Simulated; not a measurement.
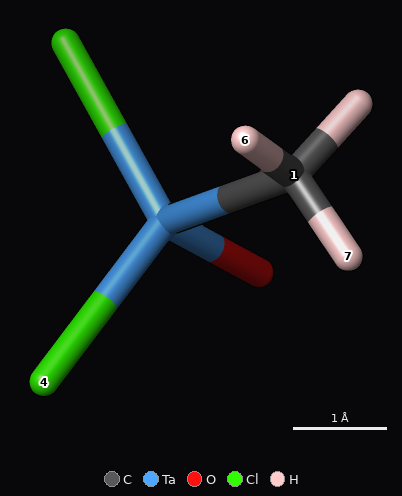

**Figure 1.** The starting structure (stick view, seen at a tilt; atoms are numbered from 1 in the order of the input). Sticks mark near contacts. Bond lengths as drawn: Cl–Ta 2.29 Å, C–H 1.09 Å, C–Ta 2.13 Å and O–Ta 1.70 Å.

## Molecular dynamics of CH3Cl2OTa (part 1 of 2)

The run: molecular dynamics of CH3Cl2OTa, SMILES [CH3][Ta](=[O])([Cl])[Cl]. Method and program: RKS BLYP/def2-SVP.

The geometry comes from this level: PBE0-D4/def2-TZVP. Figures and captions count atoms from 1; the log counts them from 0 in places.

The input
```yaml
crystal:
  periodic: [false, false, false]
  atoms:
    - {symbol: C, position_ang: [-0.713737, -0.266164, 0.841704]}
    - {symbol: Ta, position_ang: [0.675735, 0.203273, -0.705579]}
    - {symbol: O, position_ang: [2.177764, -0.112286, 0.036323]}
    - {symbol: Cl, position_ang: [0.329819, -1.267265, -2.432388]}
    - {symbol: Cl, position_ang: [0.484565, 2.442414, -1.167902]}
    - {symbol: H, position_ang: [-1.742907, -0.107915, 0.503344]}
    - {symbol: H, position_ang: [-0.594408, -1.310043, 1.149531]}
    - {symbol: H, position_ang: [-0.524731, 0.360886, 1.719066]}
basis:
  gaussian: {orbitals: def2-SVP}
hamiltonian: {xc: {name: BLYP}}
md: {timestep: 1 fs, n_steps: 30, ensemble: nve, temperature: 1500, initial_velocities: maxwell_boltzmann, seed: 588}
```

Hardware: 4 threads of Arm Neoverse V1, 23 GiB of memory available, shared host.

Command:
```bash
dft run in.yaml --threads 4 --pin off --events-out ev --progress --plain --max-ram 10444MiB
```

Output
```
Functional definition: BLYP
  name "BLYP"
  cite "Becke, Phys. Rev. A 38, 3098 (1988) doi:10.1103/PhysRevA.38.3098"
  cite "Lee, Yang & Parr, Phys. Rev. B 37, 785 (1988) doi:10.1103/PhysRevB.37.785"
  parameter beta = 0.0042
  parameter a = 0.04918
  parameter b = 0.132
  parameter c = 0.2533
  parameter d = 0.349
  exchange = b88_x(beta = beta)
  correlation = lyp_c(a = a, b = b, c = c, d = d)
1169 factors; their error is unknown
mean field evaluation 1: about -29706.0282 eV, gradient 9.2e1 eV
mean field evaluation 2: about -29448.6750 eV, gradient 2.8e2 eV
mean field evaluation 4: about -29719.5463 eV, gradient 4.7e1 eV
mean field evaluation 8: about -29724.0113 eV, gradient 1.3e0 eV
mean field evaluation 16: about -29723.9548 eV, gradient 7.9e-4 eV
mean field -29723.95478089 eV, -1092.3351905774 hartree, gradient 5.0e-5 eV, S^2 0.000000; 0 other end points of the search recorded, 0 dependent functions left out
the calculation of the forces begins
reference -29723.95517130 eV, -1092.3352049250 hartree; 32, 32 occupied and 79, 79 virtual orbitals, 1169 factors
md step     0: t =     0.00 fs  T =  1500.0 K  F+E_penalty+E_count = -29723.95478089 eV  E_kin = 1.163340 eV  conserved = -29722.79144089 eV  (32 SCF iters)
these checks for a lower state are left out or cut short: starts, cluster_reference, orbital_swaps, neighbouring_geometries, increment
1169 factors; their error is unknown
mean field -29723.68576602 eV, -1092.3253044634 hartree, gradient 8.3e-6 eV, S^2 0.000000; 0 other end points of the search recorded, 0 dependent functions left out
the calculation of the forces begins
reference -29723.68615626 eV, -1092.3253188046 hartree; 32, 32 occupied and 79, 79 virtual orbitals, 1169 factors
md step     1: t =     1.00 fs  T =  1179.6 K  F+E_penalty+E_count = -29723.68576602 eV  E_kin = 0.914868 eV  conserved = -29722.77089802 eV  (34 SCF iters)
[... from here on the SCF iterations and repeated set-up lines of each step are left out, up to the last step ...]
md step     2: t =     2.00 fs  T =   752.7 K  F+E_penalty+E_count = -29723.31493372 eV  E_kin = 0.583739 eV  conserved = -29722.73119492 eV  (32 SCF iters)
md step     3: t =     3.00 fs  T =   784.1 K  F+E_penalty+E_count = -29723.36112618 eV  E_kin = 0.608128 eV  conserved = -29722.75299832 eV  (34 SCF iters)
md step     4: t =     4.00 fs  T =  1015.0 K  F+E_penalty+E_count = -29723.56366741 eV  E_kin = 0.787171 eV  conserved = -29722.77649640 eV  (34 SCF iters)
md step     5: t =     5.00 fs  T =  1012.7 K  F+E_penalty+E_count = -29723.55318032 eV  E_kin = 0.785379 eV  conserved = -29722.76780159 eV  (34 SCF iters)
md step     6: t =     6.00 fs  T =   822.2 K  F+E_penalty+E_count = -29723.39398496 eV  E_kin = 0.637690 eV  conserved = -29722.75629462 eV  (34 SCF iters)
md step     7: t =     7.00 fs  T =   634.6 K  F+E_penalty+E_count = -29723.24506952 eV  E_kin = 0.492164 eV  conserved = -29722.75290526 eV  (33 SCF iters)
md step     8: t =     8.00 fs  T =   540.6 K  F+E_penalty+E_count = -29723.17099081 eV  E_kin = 0.419281 eV  conserved = -29722.75170989 eV  (33 SCF iters)
md step     9: t =     9.00 fs  T =   592.2 K  F+E_penalty+E_count = -29723.20659078 eV  E_kin = 0.459266 eV  conserved = -29722.74732459 eV  (34 SCF iters)
md step    10: t =    10.00 fs  T =   838.9 K  F+E_penalty+E_count = -29723.40586741 eV  E_kin = 0.650612 eV  conserved = -29722.75525585 eV  (34 SCF iters)
md step    11: t =    11.00 fs  T =  1103.2 K  F+E_penalty+E_count = -29723.63714923 eV  E_kin = 0.855621 eV  conserved = -29722.78152818 eV  (34 SCF iters)
md step    12: t =    12.00 fs  T =   997.5 K  F+E_penalty+E_count = -29723.55731771 eV  E_kin = 0.773650 eV  conserved = -29722.78366801 eV  (34 SCF iters)
md step    13: t =    13.00 fs  T =   590.2 K  F+E_penalty+E_count = -29723.19881498 eV  E_kin = 0.457709 eV  conserved = -29722.74110561 eV  (34 SCF iters)
md step    14: t =    14.00 fs  T =   503.0 K  F+E_penalty+E_count = -29723.13168005 eV  E_kin = 0.390085 eV  conserved = -29722.74159491 eV  (35 SCF iters)
md step    15: t =    15.00 fs  T =   754.0 K  F+E_penalty+E_count = -29723.36083145 eV  E_kin = 0.584753 eV  conserved = -29722.77607825 eV  (35 SCF iters)
md step    16: t =    16.00 fs  T =   816.8 K  F+E_penalty+E_count = -29723.40639834 eV  E_kin = 0.633494 eV  conserved = -29722.77290429 eV  (34 SCF iters)
md step    17: t =    17.00 fs  T =   619.7 K  F+E_penalty+E_count = -29723.23717018 eV  E_kin = 0.480592 eV  conserved = -29722.75657831 eV  (34 SCF iters)
md step    18: t =    18.00 fs  T =   411.1 K  F+E_penalty+E_count = -29723.06697324 eV  E_kin = 0.318870 eV  conserved = -29722.74810327 eV  (34 SCF iters)
md step    19: t =    19.00 fs  T =   362.3 K  F+E_penalty+E_count = -29723.02848013 eV  E_kin = 0.281012 eV  conserved = -29722.74746852 eV  (33 SCF iters)
md step    20: t =    20.00 fs  T =   505.0 K  F+E_penalty+E_count = -29723.14143665 eV  E_kin = 0.391655 eV  conserved = -29722.74978133 eV  (34 SCF iters)
md step    21: t =    21.00 fs  T =   797.4 K  F+E_penalty+E_count = -29723.37350010 eV  E_kin = 0.618432 eV  conserved = -29722.75506765 eV  (34 SCF iters)
md step    22: t =    22.00 fs  T =  1111.3 K  F+E_penalty+E_count = -29723.63333073 eV  E_kin = 0.861873 eV  conserved = -29722.77145791 eV  (34 SCF iters)
md step    23: t =    23.00 fs  T =  1173.9 K  F+E_penalty+E_count = -29723.69414830 eV  E_kin = 0.910440 eV  conserved = -29722.78370864 eV  (34 SCF iters)
md step    24: t =    24.00 fs  T =   908.1 K  F+E_penalty+E_count = -29723.45692911 eV  E_kin = 0.704261 eV  conserved = -29722.75266856 eV  (34 SCF iters)
md step    25: t =    25.00 fs  T =   816.2 K  F+E_penalty+E_count = -29723.36912332 eV  E_kin = 0.633020 eV  conserved = -29722.73610299 eV  (33 SCF iters)
md step    26: t =    26.00 fs  T =  1112.6 K  F+E_penalty+E_count = -29723.63559395 eV  E_kin = 0.862906 eV  conserved = -29722.77268843 eV  (34 SCF iters)
md step    27: t =    27.00 fs  T =  1287.7 K  F+E_penalty+E_count = -29723.77803373 eV  E_kin = 0.998690 eV  conserved = -29722.77934392 eV  (34 SCF iters)
md step    28: t =    28.00 fs  T =  1121.9 K  F+E_penalty+E_count = -29723.63281560 eV  E_kin = 0.870134 eV  conserved = -29722.76268133 eV  (34 SCF iters)
md step    29: t =    29.00 fs  T =   840.6 K  F+E_penalty+E_count = -29723.40299145 eV  E_kin = 0.651926 eV  conserved = -29722.75106505 eV  (34 SCF iters)
these checks for a lower state are left out or cut short: starts, cluster_reference, orbital_swaps, neighbouring_geometries, increment
1169 factors; their error is unknown
mean field -29723.26176140 eV, -1092.3097225811 hartree, gradient 1.5e-5 eV, S^2 0.000000; 0 other end points of the search recorded, 0 dependent functions left out
the calculation of the forces begins
reference -29723.26215532 eV, -1092.3097370572 hartree; 32, 32 occupied and 79, 79 virtual orbitals, 1169 factors
1169 factors; their error is unknown
mean field evaluation 256: about -29723.3266 eV, gradient 2.3e-1 eV
mean field -29723.26176140 eV, -1092.3097225811 hartree, gradient 1.7e-5 eV, S^2 0.000000; 1 other end points of the search recorded, 0 dependent functions left out
the calculation of the forces begins
reference -29723.26215532 eV, -1092.3097370572 hartree; 32, 32 occupied and 79, 79 virtual orbitals, 1169 factors
md step    30: t =    30.00 fs  T =   661.4 K  F+E_penalty+E_count = -29723.26176140 eV  E_kin = 0.512926 eV  conserved = -29722.74883514 eV  (34 SCF iters)
```

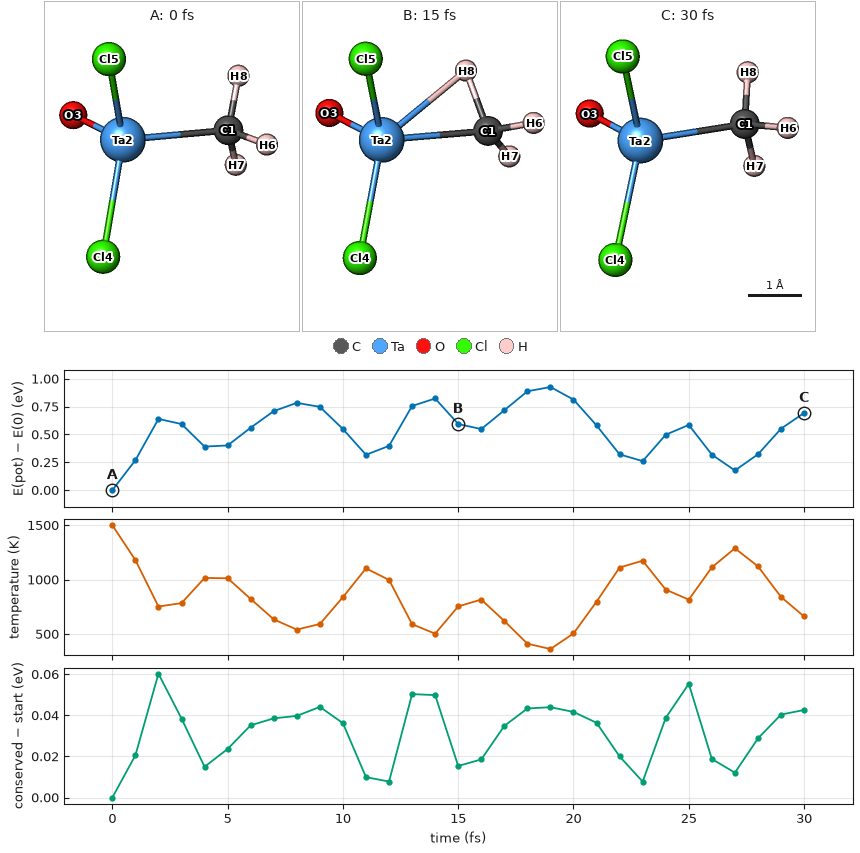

**Figure 2.** Frames of the molecular dynamics (ball-and-stick, seen at a tilt) above the curves, on which the letters mark them. The trajectory kept here has 31 frames over 30 fs. The temperature starts at 1500 K, ranges from 362 to 1500 K and averages 831 K over the second half. The potential energy ends 0.693 eV above its first value. The conserved quantity stays within 0.06 eV. After an unweighted best fit of the last frame on the first, the root-mean-square displacement is 0.17 Å, and H6 has moved furthest (0.28 Å).

```
Total energy: -29723.26215532 eV, -1092.3097370572 hartree
Atom 0 at    -0.643987    -0.230685     0.982912 Å, force    -1.208798    -1.600121     0.657848 eV/Å
Atom 1 at     0.647902     0.196742    -0.708243 Å, force    -0.870271     0.206483    -0.197170 eV/Å
Atom 2 at     2.167597    -0.063118     0.034808 Å, force     1.145955    -0.298242     0.405405 eV/Å
Atom 3 at     0.390724    -1.311134    -2.493887 Å, force    -0.069301     0.046421     0.154943 eV/Å
Atom 4 at     0.537907     2.485590    -1.156055 Å, force    -0.105926    -0.018586    -0.026121 eV/Å
Atom 5 at    -1.789297     0.187322     0.660011 Å, force     2.587008    -1.368875     1.210055 eV/Å
Atom 6 at    -0.532819    -1.462383     1.322543 Å, force    -0.818809     2.880208    -1.257310 eV/Å
Atom 7 at    -0.231208     0.211561     1.955284 Å, force    -0.659858     0.152712    -0.947650 eV/Å
Dipole moment:    -0.468790    -0.022285     0.129113 e Å
```

Trajectory as extended XYZ (Å, eV, eV/Å), 25 of the 31 frames kept, from step=0 to step=30
```
8
Properties=species:S:1:pos:R:3:forces:R:3 step=0 time_fs=0.0 energy=-29723.95478 temperature=1500.0
C    -0.7137   -0.2662    0.8417    0.0778   0.0149  -0.0534
Ta    0.6757    0.2033   -0.7056   -1.2196   0.2508  -0.5862
O     2.1778   -0.1123    0.0363    1.6713  -0.3651   0.8667
Cl    0.3298   -1.2673   -2.4324   -0.1035  -0.5106  -0.5561
Cl    0.4846    2.4424   -1.1679   -0.0509   0.7496  -0.1265
H    -1.7429   -0.1079    0.5033   -0.5100   0.0802  -0.1730
H    -0.5944   -1.3100    1.1495    0.0504  -0.5193   0.1747
H    -0.5247    0.3609    1.7191    0.0846   0.2995   0.4538
8
Properties=species:S:1:pos:R:3:forces:R:3 step=1 time_fs=1.0 energy=-29723.68577 temperature=1179.6
C    -0.7247   -0.2785    0.8395    2.6976   3.2896   1.0427
Ta    0.6747    0.2038   -0.7059   -1.1722   0.1398  -0.5021
O     2.1785   -0.1096    0.0365    1.5827  -0.3781   0.8361
Cl    0.3319   -1.2679   -2.4331   -0.0962  -0.4883  -0.5436
Cl    0.4870    2.4401   -1.1668   -0.0738   0.8188  -0.1383
H    -1.6918   -0.0842    0.5297   -2.7942   0.4693  -0.7412
H    -0.5817   -1.2375    1.1688    0.2852  -3.3178   1.0028
H    -0.4434    0.3844    1.7462   -0.4292  -0.5332  -0.9564
8
Properties=species:S:1:pos:R:3:forces:R:3 step=2 time_fs=2.0 energy=-29723.31493 temperature=752.7
C    -0.7335   -0.2883    0.8380    4.4442   5.0804   1.3386
Ta    0.6736    0.2043   -0.7063   -1.0848   0.0021  -0.3728
O     2.1803   -0.1071    0.0373    1.4446  -0.3746   0.7712
Cl    0.3340   -1.2687   -2.4340   -0.0877  -0.4645  -0.5339
Cl    0.4893    2.4380   -1.1658   -0.0934   0.8834  -0.1524
H    -1.6675   -0.0559    0.5489   -4.1844   0.8127  -0.9909
H    -0.5663   -1.1967    1.1977    0.4580  -4.9775   1.6643
H    -0.3661    0.4028    1.7643   -0.8965  -0.9619  -1.7242
8
Properties=species:S:1:pos:R:3:forces:R:3 step=4 time_fs=4.0 energy=-29723.56367 temperature=1015.0
C    -0.7405   -0.2961    0.8386    3.0593   2.4420   1.9317
Ta    0.6713    0.2053   -0.7071   -0.8093  -0.3513  -0.0824
O     2.1862   -0.1028    0.0401    1.0539  -0.3180   0.5720
Cl    0.3381   -1.2706   -2.4361   -0.0683  -0.4136  -0.5195
Cl    0.4940    2.4345   -1.1638   -0.1225   1.0031  -0.1825
H    -1.7307    0.0218    0.5631   -1.1426  -0.0786   0.1657
H    -0.5256   -1.2465    1.2993   -0.5293  -1.2257   0.0964
H    -0.2406    0.4108    1.7481   -1.4413  -1.0579  -1.9815
8
Properties=species:S:1:pos:R:3:forces:R:3 step=5 time_fs=5.0 energy=-29723.55318 temperature=1012.7
C    -0.7399   -0.2963    0.8411    1.7736   1.0242   2.1039
Ta    0.6700    0.2057   -0.7075   -0.6359  -0.5584   0.0447
O     2.1903   -0.1009    0.0420    0.8088  -0.2714   0.4510
Cl    0.3401   -1.2717   -2.4374   -0.0562  -0.3821  -0.5070
Cl    0.4963    2.4332   -1.1629   -0.1341   1.0538  -0.1933
H    -1.7892    0.0628    0.5691    0.7774  -0.7317   0.6990
H    -0.5098   -1.3012    1.3569   -1.0136   0.7508  -0.8924
H    -0.1975    0.3994    1.7115   -1.5201  -0.8853  -1.7059
8
Properties=species:S:1:pos:R:3:forces:R:3 step=6 time_fs=6.0 energy=-29723.39398 temperature=822.2
C    -0.7378   -0.2957    0.8453    0.7700   0.0670   1.8902
Ta    0.6688    0.2062   -0.7079   -0.4396  -0.7709   0.1422
O     2.1947   -0.0993    0.0442    0.5368  -0.2184   0.3231
Cl    0.3421   -1.2729   -2.4388   -0.0427  -0.3457  -0.4875
Cl    0.4985    2.4322   -1.1620   -0.1453   1.0943  -0.1991
H    -1.8402    0.0968    0.5817    1.9510  -1.1386   0.9428
H    -0.5036   -1.3488    1.4060   -1.2278   1.8365  -1.4695
H    -0.1690    0.3795    1.6585   -1.4023  -0.5242  -1.1422
```

Timing: the run behind this (8 atoms in its input) took 51 s (wall time) on 4 threads of Arm Neoverse V1. The machine was shared, so the time is rough. The program was a development build.
